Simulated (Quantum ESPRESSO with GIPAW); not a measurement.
# Parts of the ¹⁷O shielding in Li₂SO₄·H₂O

Li₂SO₄·H₂O in the monoclinic space group P2₁. The magnetic shielding tensors come from a GIPAW calculation (PBEsol, Quantum ESPRESSO), after the atoms had been relaxed with PBEsol-D3(BJ) in the given cell. The method adds up four parts: the currents of the core electrons, of the valence electrons as smooth waves, and two corrections for what these waves miss close to the nucleus, one diamagnetic and one paramagnetic.

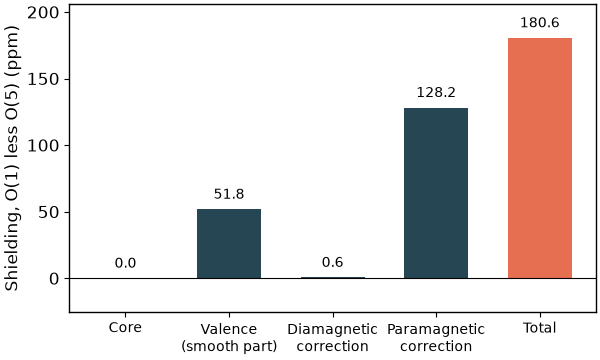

```
site                          neighbours   core  valence  diamagnetic corr. paramagnetic corr. shielding (ppm)
O(5)  one S and one Li at 1.48 to 1.92 Å  270.5     23.5               17.6              −228.6             83.0
O(3)  one S and two Li at 1.49 to 1.97 Å  270.5     25.4               17.7              −224.0             89.5
O(4)  one S and two Li at 1.49 to 1.93 Å  270.5     25.5               17.7              −223.6             90.1
O(2)  one S and two Li at 1.49 to 1.98 Å  270.5     26.5               17.7              −221.4             93.3
O(1)      the oxygen of a water molecule  270.5     75.3               18.2              −100.4            263.6
```

O(1) is shielded by 180.6 ppm more than O(5). Most of this, 128.2 ppm, comes from the paramagnetic correction. The core, though it shields strongly, is taken from the free atom and drops out of the difference. The paramagnetic part depends on how easily the field mixes filled with empty states around the atom, which is where neighbours and bonds tell.

Wall times in the study that this comes from, which may hold more runs than are used here (PBEsol, Li2H2SO5, 20 atoms, k-mesh 3×3×2, cutoff 55 Ry), all on 8 MPI ranks of Intel Xeon 6975P-C (Granite Rapids), shared host:

| program | run | wall time |
| --- | --- | --- |
| Quantum ESPRESSO's pw.x | SCF | 50 s |
| Quantum ESPRESSO's gipaw.x | NMR shieldings | 4.1 min |

Each time is that of one step. Some steps read the files of earlier runs, which need not all be listed here.

[This study's Quantum ESPRESSO runs used a patched development version (8.0dev).]
